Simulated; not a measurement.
```cif
data_structure
_symmetry_space_group_name_H-M 'P 1'
_symmetry_Int_Tables_number 1
_cell_length_a 3.7788
_cell_length_b 3.7788
_cell_length_c 23.0920
_cell_angle_alpha 90.000
_cell_angle_beta 90.000
_cell_angle_gamma 120.000
_cell_volume 285.56
loop_
_atom_site_label
_atom_site_type_symbol
_atom_site_fract_x
_atom_site_fract_y
_atom_site_fract_z
_atom_site_occupancy
In1 In 0.00000 0.00000 0.00163 1
In2 In 0.66667 0.33333 0.33496 1
In3 In 0.33333 0.66667 0.66829 1
In4 In 0.66667 0.33333 0.22011 1
In5 In 0.33333 0.66667 0.55345 1
In6 In 0.00000 0.00000 0.88678 1
Se1 Se 0.33333 0.66667 0.06011 1
Se2 Se 0.00000 0.00000 0.39344 1
Se3 Se 0.66667 0.33333 0.72678 1
Se4 Se 0.00000 0.00000 0.16215 1
Se5 Se 0.66667 0.33333 0.49549 1
Se6 Se 0.33333 0.66667 0.82882 1
```

Space group R3m; computed pressure about 10 GPa in this cell.

Level of theory: DFT, PBEsol, PAW with the program's default frozen-core files, scalar-relativistic; relaxation of cell and atoms.

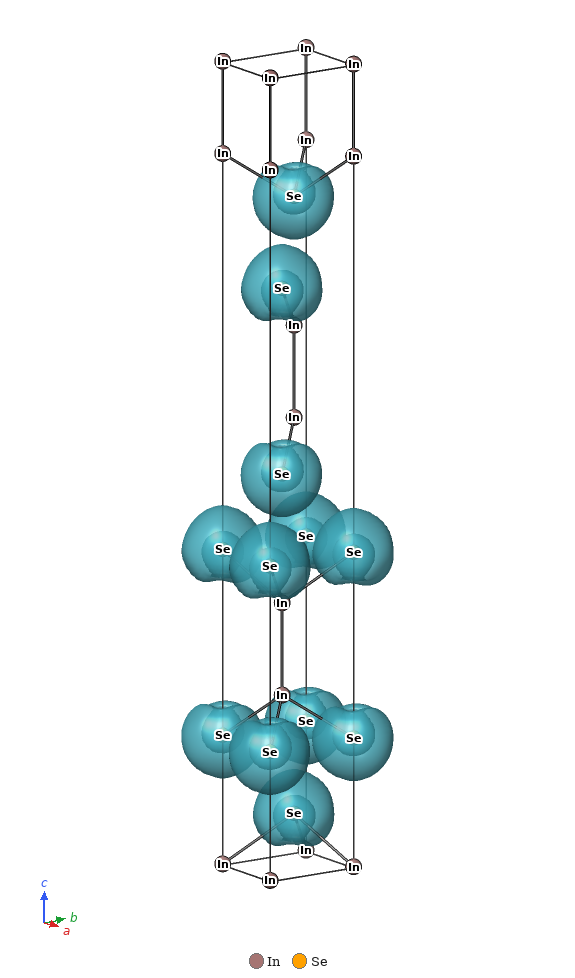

InSe. Isosurface of the electron localisation function at 0.7 (cyan), seen slightly off an axis. Core shells and regions of very low density are left out. Sticks mark near contacts.

In a PAW calculation such maps are meaningful between the atoms, not at the nuclei.

What do the ELF domains correspond to?

Answer. The surface consists of six regions wrapped around Se (the valence shell of each), counted in one cell of 12 atoms. Regions shared between cells count once. Profiles from the grid: In–Se (2.56 Å): the ELF is about 0.50 at the midpoint. In–In (2.65 Å): the ELF is about 0.50 at the midpoint.

Does the calculation make it a metal, or give it a gap?

Answer. It is gapped, with a Kohn–Sham gap of 0.66 eV on the k-point mesh (the band edges may lie off the mesh, which would make the gap smaller).

The PBEsol relaxation behind this (4 atoms in its input) took 3.6 min of wall time on one thread of Intel Xeon Platinum 8375C (Ice Lake), with a peak memory of 0.67 GiB. Command: `dft run input.yaml --threads 1 --pin off --max-ram 3072MiB --backend cpu --events-out ev --progress --plain --runs-dir out`. The host was shared, and the program was a development build.
